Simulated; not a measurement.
# Molecular dynamics, with input and output: Os (part 1 of 2)

Os (4 atoms in the cell), computed with DFT, PBE, PAW with the program's default frozen-core files, scalar-relativistic, no spin polarisation.

The structure derives from an entry of the Crystallography Open Database. It belongs to a series of runs on one base structure; here: 30 steps of 2.0 fs from 500 K.

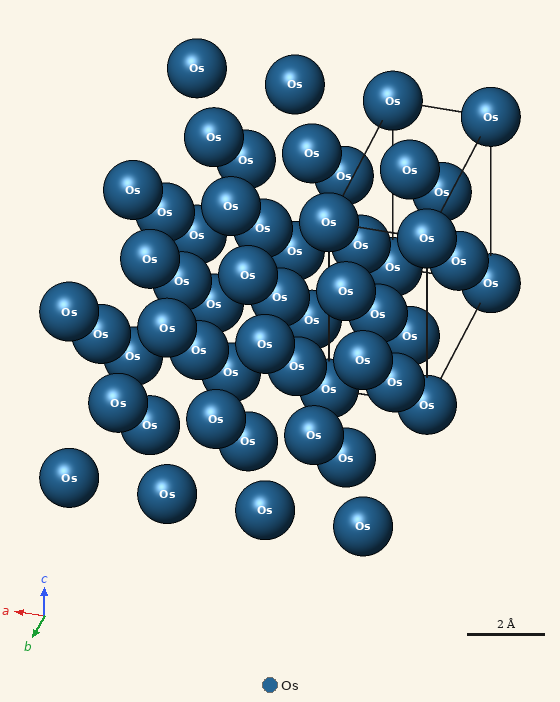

Figure 1. The starting structure (spheres-only view of the reduced cell, repeated 3 × 2 × 1, seen at an oblique angle). An atom can appear more than once, as a periodic image.

### The input
```yaml
crystal:
  lattice:
    - [0.0, 3.89, 3.89]
    - [3.89, 0.0, 3.89]
    - [1.945, 1.945, 0.0]
  atoms:
    - { symbol: Os, position: [0.0, 0.0, 0.0] }
    - { symbol: Os, position: [0.0, 0.5, 0.0] }
    - { symbol: Os, position: [0.5, 0.0, 0.0] }
    - { symbol: Os, position: [0.5, 0.5, 0.0] }
kpoints:
  mp_grid: { grid: [4, 4, 8] }
scf:
  occupations: { method: fermi_dirac, width: 0.08 }
hamiltonian:
  xc: pbe
  pseudopotentials: { kind: paw }
output:
  forces: true
  stress: true
md:
  timestep: 2.0
  n_steps: 30
  ensemble: nvt_langevin
  temperature: 500
  initial_velocities: maxwell_boltzmann
  seed: 735878
```

Command:
```bash
dft run input.yaml --threads 2 --pin off --max-ram 4096MiB --backend cpu --events-out ev --progress --plain --runs-dir out
```

### Output
```
Warning: md: disabling space-group detection — thermal motion breaks the input geometry's symmetry, so no spatial operation reduces the k-mesh or symmetrises the density; time reversal is kept, so that k and −k are solved as one point where they differ and the mesh holds both, and exact exchange and, on two spinor components, a DFT+U term hold to it where the run has them: on two components no moment then forms, and a state that bears one, which a typed moment (crystal.atoms[].spin; refused beside efield: under a hybrid functional) reaches, can lie lower, under hf by electronvolts; crystal.symmetry.detect: false (a key that needs symmetry detection or time reversal refuses this as the deck is read) with time_reversal: false beside it drops time reversal too
Warning: output.stress: scf.convergence.dr2_threshold = 4e-9 eV (the default of an md: trajectory) is looser than the 4e-10 eV advised for a printed stress (1e-10 eV for each atom of the cell: 4). What an SCF threshold leaves in a stress goes as its square root, and in the free energy as the threshold itself, and one threshold admits the most on a small cell: of the crystals measured, under no hybrid functional and no lock of the moments, on runs that ended without the residual-converged pass, on stresses that held no estimate of that error, the worst erred by over 100 MPa in a component at 1e-7 eV an atom and by under 5 at 1e-10. Set scf.convergence.dr2_threshold to 4e-10 eV or tighter. The threshold is an SCF's pass mark: one that does not reach it within its budget of iterations ends unconverged, or closes short of it on a stop that the run arms, and scf.convergence.dr2_threshold's page says what that costs each kind of run
Engine: dft, x86_64-unknown-linux-gnu
Pseudopotentials: kind: paw
Pseudopotential: Os, paw, valence charge 16, recommended cutoff 420 eV (normal), Os.paw
Functional definition: PBE
  parameter kappa = 0.804
  parameter beta = 0.06672455060314922
  exchange = pbe_x(kappa = kappa, mu = beta*pi^2/3)
  correlation = pbe_c(beta = beta)
Crystal: 4 atoms, lattice volume = 58.864 Å³
Basis set: ecut = 420 eV, 1129 PW (Γ), exchange–correlation on 80×80×40 points (8 copies of the dense FFT grid, shifted against one another)
Bands: 39, of which v1, the nominal top of the filled ones, is band 32 counted from 1 (31 counted from 0)
Symmetry: 1 space group operations
k-points: 68 of 128 (time reversal used)
Non-local potential: Os, projectors of the file, l = 0: 3, l = 1: 2, l = 2: 2, l = 3: 1
PAW form: soft (Blöchl's): semilocal exchange-correlation on the pseudo side does not see the compensation charge
PAW one-centre angular grid: Os, 590 points (default); XC on 64 Gauss nodes
Initial density: superposition of atomic densities (neutral atoms: chi_scale 0, normalization atom), corrected by the library's trained network
Initial wavefunctions: pseudopotential atomic-orbital guess
Functional: x = pbe(κ = 0.804, μ = 0.2195149727645171), c = pbe(β = 0.06672455060314922)
SCF iter   1: F=—  HF=-45537.684883 eV  |F-HF|=—  |Δ(HF+E_count)|=         —  Δρ=9.80e-3  dr2=1.22e-2  ethr=1.77e-3  ⟨swp⟩=5.3  Hψ=8461  notcnv=0  defer=1
preconditioner: auto → Kerker (q_TF=auto, 2.767 Å⁻¹)  [metal: Δε(μ)=0.052 eV  Ē_g=5.907 eV  σ=0.080 eV  W_gap=0.16  n_scr=22 (ndim 8)  ℏωp=27.4 eV  f_vac=0.000  D(μ)=4.53/eV (n_scr^D=56)]
SCF iter   2: F=—  HF=-45537.687956 eV  |F-HF|=—  |Δ(HF+E_count)|=   3.07e-3  Δρ=5.46e-3  dr2=4.17e-3  ethr=1.90e-5  ⟨swp⟩=2.0  Hψ=3713  notcnv=0  defer=1
SCF iter   3: F=—  HF=-45537.688694 eV  |F-HF|=—  |Δ(HF+E_count)|=   7.38e-4  Δρ=3.15e-4  dr2=2.63e-5  ethr=6.52e-6  ⟨swp⟩=2.2  Hψ=3179  notcnv=0  defer=1
SCF iter   4: F=—  HF=-45537.688675 eV  |F-HF|=—  |Δ(HF+E_count)|=   1.94e-5  Δρ=6.84e-5  dr2=2.26e-6  ethr=4.10e-8  ⟨swp⟩=2.1  Hψ=3758  notcnv=0  defer=1
SCF iter   5: F=—  HF=-45537.688677 eV  |F-HF|=—  |Δ(HF+E_count)|=   2.63e-6  Δρ=2.62e-5  dr2=3.03e-7  ethr=3.54e-9  ⟨swp⟩=1.0  Hψ=2630  notcnv=0  defer=1
SCF iter   6: F=—  HF=-45537.688677 eV  |F-HF|=—  |Δ(HF+E_count)|=   2.52e-8  Δρ=4.14e-6  dr2=5.30e-9  ethr=4.73e-10  ⟨swp⟩=1.0  Hψ=2627  notcnv=0  defer=1
SCF iter   7: F=-45537.688677 eV  HF=-45537.688677 eV  |F-HF|=7.28e-12  |Δ(HF+E_count)|=   3.76e-9  Δρ=4.31e-7  dr2=5.86e-11  ethr=6.25e-12  ⟨swp⟩=4.0  Hψ=8375  notcnv=0
SCF 1 converged in 7 iterations: F = -45537.688677 eV  dr2 = 5.86e-11
  greatest PAW one-centre occupation: 1.000 electrons in one spin orbital (limit 2), on the Os atom at site 1 (counted from 0), in its partial waves of l = 0
md step     0: t =     0.00 fs  T =   375.0 K  F+E_penalty+E_count = -45537.68867714 eV  E_kin = 0.193890 eV  P_inst = -9.3266 GPa  (7 SCF iters)
Initial density: handed on by an earlier stage of this run
Initial wavefunctions: those handed on with the density
iter 1 solved again at ethr=3.42e-7 eV; its pass at ethr=3.10e-3 eV (dr2=2.19e-4 eV) is discarded
SCF iter   1: F=—  HF=-45537.688524 eV  |F-HF|=—  |Δ(HF+E_count)|=         —  Δρ=5.78e-4  dr2=2.76e-4  ethr=3.42e-7  ⟨swp⟩=3.2  Hψ=11865  notcnv=0
preconditioner: auto → Kerker (q_TF=auto, 2.767 Å⁻¹)  [metal: Δε(μ)=0.017 eV  Ē_g=5.909 eV  σ=0.080 eV  W_gap=0.05  n_scr=22 (ndim 8)  ℏωp=27.4 eV  f_vac=0.000  D(μ)=4.56/eV (n_scr^D=56)]
SCF iter   2: F=—  HF=-45537.688485 eV  |F-HF|=—  |Δ(HF+E_count)|=   3.89e-5  Δρ=3.64e-4  dr2=1.15e-4  ethr=3.42e-7  ⟨swp⟩=1.0  Hψ=2652  notcnv=0
SCF iter   3: F=—  HF=-45537.688454 eV  |F-HF|=—  |Δ(HF+E_count)|=   3.17e-5  Δρ=3.52e-5  dr2=4.86e-7  ethr=1.80e-7  ⟨swp⟩=2.0  Hψ=3759  notcnv=0
SCF iter   4: F=—  HF=-45537.688452 eV  |F-HF|=—  |Δ(HF+E_count)|=   1.39e-6  Δρ=6.01e-6  dr2=1.26e-8  ethr=7.59e-10  ⟨swp⟩=2.1  Hψ=3996  notcnv=0
iter 5 did not close the SCF: its close was put off for the readings that it lacked (scf_convergence_deferred on its scf_iter line)
SCF iter   5: F=-45537.688452 eV  HF=-45537.688452 eV  |F-HF|=2.40e-10  |Δ(HF+E_count)|=   1.07e-9  Δρ=1.43e-6  dr2=9.61e-10  ethr=1.98e-11  ⟨swp⟩=2.3  Hψ=4114  notcnv=0
SCF iter   6: F=-45537.688452 eV  HF=-45537.688452 eV  |F-HF|=7.28e-12  |Δ(HF+E_count)|=  2.91e-11  Δρ=2.02e-7  dr2=2.70e-11  ethr=1.50e-12  ⟨swp⟩=2.0  Hψ=7746  notcnv=0
SCF 2 converged in 6 iterations: F = -45537.688452 eV  dr2 = 2.70e-11
md step     1: t =     2.00 fs  T =   358.1 K  F+E_penalty+E_count = -45537.68845230 eV  E_kin = 0.185168 eV  P_inst = -9.3366 GPa  (6 SCF iters)
[... from here on the SCF iterations and repeated set-up lines of each step are left out, up to the last step ...]
SCF 3 converged in 6 iterations: F = -45537.687776 eV  dr2 = 3.41e-11
md step     2: t =     4.00 fs  T =   339.6 K  F+E_penalty+E_count = -45537.68777616 eV  E_kin = 0.175582 eV  P_inst = -9.3370 GPa  (6 SCF iters)
SCF 4 converged in 6 iterations: F = -45537.686615 eV  dr2 = 3.71e-11
md step     3: t =     6.00 fs  T =   319.9 K  F+E_penalty+E_count = -45537.68661478 eV  E_kin = 0.165405 eV  P_inst = -9.3276 GPa  (6 SCF iters)
SCF 5 converged in 6 iterations: F = -45537.685210 eV  dr2 = 3.19e-11
md step     4: t =     8.00 fs  T =   239.5 K  F+E_penalty+E_count = -45537.68521017 eV  E_kin = 0.123839 eV  P_inst = -9.3692 GPa  (6 SCF iters)
SCF 6 converged in 4 iterations: F = -45537.683553 eV  dr2 = 3.75e-10
md step     5: t =    10.00 fs  T =   319.3 K  F+E_penalty+E_count = -45537.68355345 eV  E_kin = 0.165107 eV  P_inst = -9.2546 GPa  (4 SCF iters)
SCF 7 converged in 4 iterations: F = -45537.681381 eV  dr2 = 1.44e-9
md step     6: t =    12.00 fs  T =   301.2 K  F+E_penalty+E_count = -45537.68138084 eV  E_kin = 0.155717 eV  P_inst = -9.2226 GPa  (4 SCF iters)
SCF 8 converged in 4 iterations: F = -45537.678824 eV  dr2 = 4.41e-10
md step     7: t =    14.00 fs  T =   318.2 K  F+E_penalty+E_count = -45537.67882351 eV  E_kin = 0.164521 eV  P_inst = -9.1484 GPa  (4 SCF iters)
SCF 9 converged in 4 iterations: F = -45537.675792 eV  dr2 = 2.34e-9
md step     8: t =    16.00 fs  T =   349.2 K  F+E_penalty+E_count = -45537.67579237 eV  E_kin = 0.180528 eV  P_inst = -9.0511 GPa  (4 SCF iters)
SCF 10 converged in 4 iterations: F = -45537.672432 eV  dr2 = 8.40e-10
md step     9: t =    18.00 fs  T =   320.2 K  F+E_penalty+E_count = -45537.67243163 eV  E_kin = 0.165554 eV  P_inst = -9.0053 GPa  (4 SCF iters)
SCF 11 converged in 6 iterations: F = -45537.668698 eV  dr2 = 2.34e-11
md step    10: t =    20.00 fs  T =   376.6 K  F+E_penalty+E_count = -45537.66869784 eV  E_kin = 0.194724 eV  P_inst = -8.8723 GPa  (6 SCF iters)
SCF 12 converged in 4 iterations: F = -45537.664304 eV  dr2 = 2.14e-10
md step    11: t =    22.00 fs  T =   374.1 K  F+E_penalty+E_count = -45537.66430368 eV  E_kin = 0.193405 eV  P_inst = -8.7806 GPa  (4 SCF iters)
SCF 13 converged in 5 iterations: F = -45537.659422 eV  dr2 = 2.51e-10
md step    12: t =    24.00 fs  T =   354.7 K  F+E_penalty+E_count = -45537.65942187 eV  E_kin = 0.183414 eV  P_inst = -8.6912 GPa  (5 SCF iters)
SCF 14 converged in 4 iterations: F = -45537.654066 eV  dr2 = 7.90e-10
md step    13: t =    26.00 fs  T =   394.4 K  F+E_penalty+E_count = -45537.65406623 eV  E_kin = 0.203909 eV  P_inst = -8.5335 GPa  (4 SCF iters)
SCF 15 converged in 4 iterations: F = -45537.648674 eV  dr2 = 1.09e-9
md step    14: t =    28.00 fs  T =   314.3 K  F+E_penalty+E_count = -45537.64867390 eV  E_kin = 0.162512 eV  P_inst = -8.4868 GPa  (4 SCF iters)
SCF 16 converged in 4 iterations: F = -45537.642668 eV  dr2 = 7.94e-10
md step    15: t =    30.00 fs  T =   400.1 K  F+E_penalty+E_count = -45537.64266759 eV  E_kin = 0.206855 eV  P_inst = -8.2711 GPa  (4 SCF iters)
SCF 17 converged in 4 iterations: F = -45537.635701 eV  dr2 = 3.91e-10
md step    16: t =    32.00 fs  T =   323.0 K  F+E_penalty+E_count = -45537.63570051 eV  E_kin = 0.166990 eV  P_inst = -8.1888 GPa  (4 SCF iters)
SCF 18 converged in 4 iterations: F = -45537.628490 eV  dr2 = 2.14e-9
md step    17: t =    34.00 fs  T =   337.5 K  F+E_penalty+E_count = -45537.62848995 eV  E_kin = 0.174497 eV  P_inst = -8.0214 GPa  (4 SCF iters)
SCF 19 converged in 4 iterations: F = -45537.621116 eV  dr2 = 3.07e-10
md step    18: t =    36.00 fs  T =   301.9 K  F+E_penalty+E_count = -45537.62111574 eV  E_kin = 0.156084 eV  P_inst = -7.9057 GPa  (4 SCF iters)
SCF 20 converged in 4 iterations: F = -45537.613673 eV  dr2 = 8.89e-10
md step    19: t =    38.00 fs  T =   297.7 K  F+E_penalty+E_count = -45537.61367256 eV  E_kin = 0.153919 eV  P_inst = -7.7562 GPa  (4 SCF iters)
SCF 21 converged in 6 iterations: F = -45537.606003 eV  dr2 = 1.06e-11
md step    20: t =    40.00 fs  T =   288.8 K  F+E_penalty+E_count = -45537.60600316 eV  E_kin = 0.149323 eV  P_inst = -7.5968 GPa  (6 SCF iters)
SCF 22 converged in 5 iterations: F = -45537.598597 eV  dr2 = 1.18e-10
md step    21: t =    42.00 fs  T =   275.8 K  F+E_penalty+E_count = -45537.59859736 eV  E_kin = 0.142591 eV  P_inst = -7.4445 GPa  (5 SCF iters)
SCF 23 converged in 4 iterations: F = -45537.591589 eV  dr2 = 6.53e-10
md step    22: t =    44.00 fs  T =   322.8 K  F+E_penalty+E_count = -45537.59158935 eV  E_kin = 0.166901 eV  P_inst = -7.2370 GPa  (4 SCF iters)
SCF 24 converged in 4 iterations: F = -45537.584159 eV  dr2 = 5.78e-10
md step    23: t =    46.00 fs  T =   316.3 K  F+E_penalty+E_count = -45537.58415949 eV  E_kin = 0.163562 eV  P_inst = -7.0603 GPa  (4 SCF iters)
SCF 25 converged in 4 iterations: F = -45537.575790 eV  dr2 = 9.70e-10
md step    24: t =    48.00 fs  T =   304.6 K  F+E_penalty+E_count = -45537.57579019 eV  E_kin = 0.157484 eV  P_inst = -6.8666 GPa  (4 SCF iters)
SCF 26 converged in 4 iterations: F = -45537.566917 eV  dr2 = 1.71e-10
md step    25: t =    50.00 fs  T =   240.8 K  F+E_penalty+E_count = -45537.56691653 eV  E_kin = 0.124488 eV  P_inst = -6.7093 GPa  (4 SCF iters)
SCF 27 converged in 3 iterations: F = -45537.558544 eV  dr2 = 3.09e-9
md step    26: t =    52.00 fs  T =   198.1 K  F+E_penalty+E_count = -45537.55854383 eV  E_kin = 0.102436 eV  P_inst = -6.5395 GPa  (3 SCF iters)
SCF 28 converged in 5 iterations: F = -45537.551182 eV  dr2 = 3.51e-10
md step    27: t =    54.00 fs  T =   192.4 K  F+E_penalty+E_count = -45537.55118219 eV  E_kin = 0.099468 eV  P_inst = -6.3652 GPa  (5 SCF iters)
SCF 29 converged in 4 iterations: F = -45537.545144 eV  dr2 = 2.46e-9
md step    28: t =    56.00 fs  T =   143.4 K  F+E_penalty+E_count = -45537.54514386 eV  E_kin = 0.074142 eV  P_inst = -6.2674 GPa  (4 SCF iters)
SCF 30 converged in 4 iterations: F = -45537.540785 eV  dr2 = 2.60e-9
md step    29: t =    58.00 fs  T =   162.4 K  F+E_penalty+E_count = -45537.54078482 eV  E_kin = 0.083991 eV  P_inst = -6.1417 GPa  (4 SCF iters)
iter 1 solved again at ethr=1.71e-7 eV; its pass at ethr=3.10e-3 eV (dr2=1.09e-4 eV) is discarded
SCF iter   1: F=—  HF=-45537.536245 eV  |F-HF|=—  |Δ(HF+E_count)|=         —  Δρ=3.97e-4  dr2=1.25e-4  ethr=1.71e-7  ⟨swp⟩=3.2  Hψ=11868  notcnv=0
preconditioner: auto → Kerker (q_TF=auto, 2.767 Å⁻¹)  [metal: Δε(μ)=0.011 eV  Ē_g=5.948 eV  σ=0.080 eV  W_gap=0.03  n_scr=22 (ndim 8)  ℏωp=27.4 eV  f_vac=0.000  D(μ)=2.98/eV (n_scr^D=30)]
SCF iter   2: F=—  HF=-45537.536231 eV  |F-HF|=—  |Δ(HF+E_count)|=   1.38e-5  Δρ=2.45e-4  dr2=5.22e-5  ethr=1.71e-7  ⟨swp⟩=1.0  Hψ=2652  notcnv=0
SCF iter   3: F=—  HF=-45537.536217 eV  |F-HF|=—  |Δ(HF+E_count)|=   1.38e-5  Δρ=2.73e-5  dr2=3.34e-7  ethr=8.15e-8  ⟨swp⟩=2.0  Hψ=3747  notcnv=0
SCF iter   4: F=—  HF=-45537.536212 eV  |F-HF|=—  |Δ(HF+E_count)|=   4.90e-6  Δρ=4.65e-6  dr2=1.24e-8  ethr=5.21e-10  ⟨swp⟩=2.0  Hψ=3725  notcnv=0
iter 5 did not close the SCF: its close was put off for the readings that it lacked (scf_convergence_deferred on its scf_iter line)
SCF iter   5: F=-45537.536212 eV  HF=-45537.536212 eV  |F-HF|=3.42e-10  |Δ(HF+E_count)|=   1.29e-9  Δρ=1.19e-6  dr2=8.79e-10  ethr=1.94e-11  ⟨swp⟩=2.0  Hψ=3667  notcnv=0
SCF iter   6: F=-45537.536212 eV  HF=-45537.536212 eV  |F-HF|=0.00e0  |Δ(HF+E_count)|=  1.31e-10  Δρ=1.91e-7  dr2=2.28e-11  ethr=1.37e-12  ⟨swp⟩=2.0  Hψ=7745  notcnv=0
SCF 31 converged in 6 iterations: F = -45537.536212 eV  dr2 = 2.28e-11
  greatest PAW one-centre occupation: 1.000 electrons in one spin orbital (limit 2), on the Os atom at site 3 (counted from 0), in its partial waves of l = 0
md step    30: t =    60.00 fs  T =   169.7 K  F+E_penalty+E_count = -45537.53621204 eV  E_kin = 0.087730 eV  P_inst = -6.0246 GPa  (6 SCF iters)
```

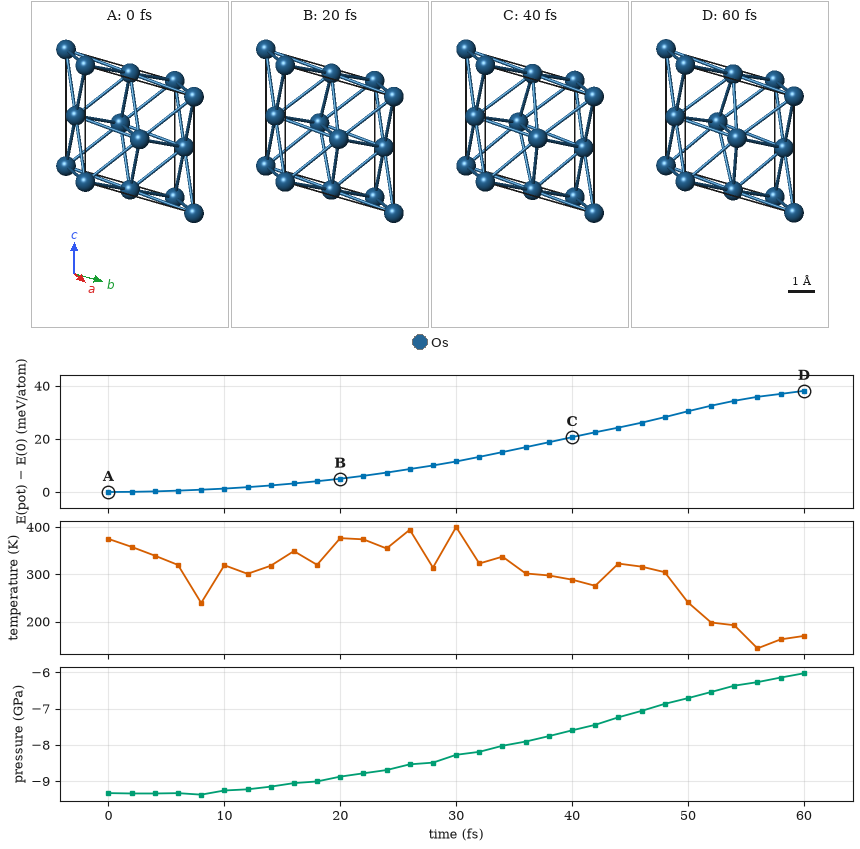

Figure 2. Frames of the molecular dynamics (ball-and-stick, reduced simulation cell, seen slightly off an axis) above the curves, on which the letters mark them. The trajectory kept here has 31 frames over 60 fs. The temperature starts at 375 K, ranges from 143 to 400 K and averages 267 K over the second half. The potential energy ends 38.1 meV/atom above its first value. With the common drift removed, the root-mean-square displacement is 0.10 Å.

```
SCF converged after 6 iterations
Free energy (F): -45537.536212 eV
Harris-Foulkes:  -45537.536212 eV  (|F-HF|=0.00e0)
Internal energy: -45537.471398 eV  (E = F + TS)
E sigma→0 (E₀):  -45537.503805 eV
Entropy (-TS):   -0.064814 eV (-16.204 meV/atom)
Fermi energy:    24.332540 eV
--- Per-component energies (eV) ---
  E_band       = -347.492232
  E_kinetic    = 2242.957172
  E_local      = -3372.224838  (includes V_loc(G=0)·N_el)
  E_nonlocal   = -8.496775
  E_hartree    = 1380.548893
  E_xc         = -1065.089875
  E_vxc        = -1133.894540  (∫ρ·V_xc dr)
  E_paw        = -36046.427347  (= ΣΔE_a)
  E_vpaw       = -836.930794  (= ΣTr[D̂ρ^β])
  E_aug_tail   = -0.000273  (compensation charges beyond the density's cutoff)
  E_ewald      = -8668.738355
  E_smearing   = -0.064814  (= −TS)
  E_closure    = 0.000000  (closes the sum)
  Σ components = -45537.536212   (vs F -45537.536212, Δ=0.00e0)
--- Forces (eV/Å), atoms counted from 1 ---
  atom   1  Os    -0.26051324     0.05222204     0.30670077
  atom   2  Os    -1.05027660     0.04522551    -0.57516459
  atom   3  Os     0.66804767     0.12065358    -0.42527153
  atom   4  Os     0.64274188    -0.21810109     0.69373507
  max |Σ_I F_I| component: 2.93e-7 eV/Å
--- Stress (GPa, compression-positive) ---
       -5.399170      -0.502335       2.103523
       -0.502335      -5.246619      -0.967306
        2.103523      -0.967306      -7.905573
  P = ⅓ Tr σ = -6.1838 GPa (-61.838 kbar)
--- MD trajectory: 30 steps, t = 0.0 → 60.0 fs ---
  final state: T = 169.7 K   F+E_penalty+E_count = -45537.53621204 eV   E_kin = 0.087730 eV
```

### File md.tsv
```
# step	time_fs	lagrangian_ev	e_kin_ev	conserved_ev	temperature_k	n_scf	instantaneous_pressure_gpa	pulay_correction_pressure_gpa	volume_ang3	basis_selection	selection_volumetric_strain	selection_max_deviatoric_strain	pulay_correction_read	pulay_correction_kernel_widenings	a_ang	b_ang	c_ang	alpha_deg	beta_deg	gamma_deg	quantum_kinetic_energy_ev	gyration_radius_ang	target_temperature_k	e_deformation_potential
0	0.000000	-4.5537688677e4	1.9388999840e-1	nan	375.0000	7	-9.3266033187e0	7.9487834235e-2	nan	nan	nan	nan	nan	nan	nan	nan	nan	nan	nan	nan	nan	nan	nan	0.0000000000e0
1	2.000000	-4.5537688452e4	1.8516774361e-1	nan	358.1304	6	-9.3366076221e0	7.9490736500e-2	nan	nan	nan	nan	nan	nan	nan	nan	nan	nan	nan	nan	nan	nan	nan	0.0000000000e0
2	4.000000	-4.5537687776e4	1.7558194254e-1	nan	339.5906	6	-9.3369510804e0	7.9499373758e-2	nan	nan	nan	nan	nan	nan	nan	nan	nan	nan	nan	nan	nan	nan	nan	0.0000000000e0
3	6.000000	-4.5537686615e4	1.6540482122e-1	nan	319.9072	6	-9.3276476678e0	7.9513140733e-2	nan	nan	nan	nan	nan	nan	nan	nan	nan	nan	nan	nan	nan	nan	nan	0.0000000000e0
4	8.000000	-4.5537685210e4	1.2383899957e-1	nan	239.5153	6	-9.3692376249e0	7.9529744797e-2	nan	nan	nan	nan	nan	nan	nan	nan	nan	nan	nan	nan	nan	nan	nan	0.0000000000e0
5	10.000000	-4.5537683553e4	1.6510739100e-1	nan	319.3320	4	-9.2546352627e0	7.9548940351e-2	nan	nan	nan	nan	nan	nan	nan	nan	nan	nan	nan	nan	nan	nan	nan	0.0000000000e0
6	12.000000	-4.5537681381e4	1.5571696481e-1	nan	301.1701	4	-9.2225870383e0	7.9571854872e-2	nan	nan	nan	nan	nan	nan	nan	nan	nan	nan	nan	nan	nan	nan	nan	0.0000000000e0
7	14.000000	-4.5537678824e4	1.6452106372e-1	nan	318.1979	4	-9.1483558798e0	7.9598862096e-2	nan	nan	nan	nan	nan	nan	nan	nan	nan	nan	nan	nan	nan	nan	nan	0.0000000000e0
8	16.000000	-4.5537675792e4	1.8052811049e-1	nan	349.1570	4	-9.0510768766e0	7.9630213758e-2	nan	nan	nan	nan	nan	nan	nan	nan	nan	nan	nan	nan	nan	nan	nan	0.0000000000e0
9	18.000000	-4.5537672432e4	1.6555363150e-1	nan	320.1950	4	-9.0052747047e0	7.9662855984e-2	nan	nan	nan	nan	nan	nan	nan	nan	nan	nan	nan	nan	nan	nan	nan	0.0000000000e0
10	20.000000	-4.5537668698e4	1.9472376264e-1	nan	376.6126	6	-8.8723480063e0	7.9697948020e-2	nan	nan	nan	nan	nan	nan	nan	nan	nan	nan	nan	nan	nan	nan	nan	0.0000000000e0
11	22.000000	-4.5537664304e4	1.9340479564e-1	nan	374.0616	4	-8.7806485155e0	7.9738508205e-2	nan	nan	nan	nan	nan	nan	nan	nan	nan	nan	nan	nan	nan	nan	nan	0.0000000000e0
12	24.000000	-4.5537659422e4	1.8341368626e-1	nan	354.7379	5	-8.6911876007e0	7.9785311452e-2	nan	nan	nan	nan	nan	nan	nan	nan	nan	nan	nan	nan	nan	nan	nan	0.0000000000e0
13	26.000000	-4.5537654066e4	2.0390883004e-1	nan	394.3773	4	-8.5334675079e0	7.9838116839e-2	nan	nan	nan	nan	nan	nan	nan	nan	nan	nan	nan	nan	nan	nan	nan	0.0000000000e0
14	28.000000	-4.5537648674e4	1.6251207357e-1	nan	314.3124	4	-8.4867614394e0	7.9891330667e-2	nan	nan	nan	nan	nan	nan	nan	nan	nan	nan	nan	nan	nan	nan	nan	0.0000000000e0
```

Run time: the run behind this (4 atoms in its input) needed 42 s on 2 threads of AMD EPYC 9R45 (Zen 5), with a peak memory of 0.59 GiB. The host was shared with other jobs. The program was a development build.
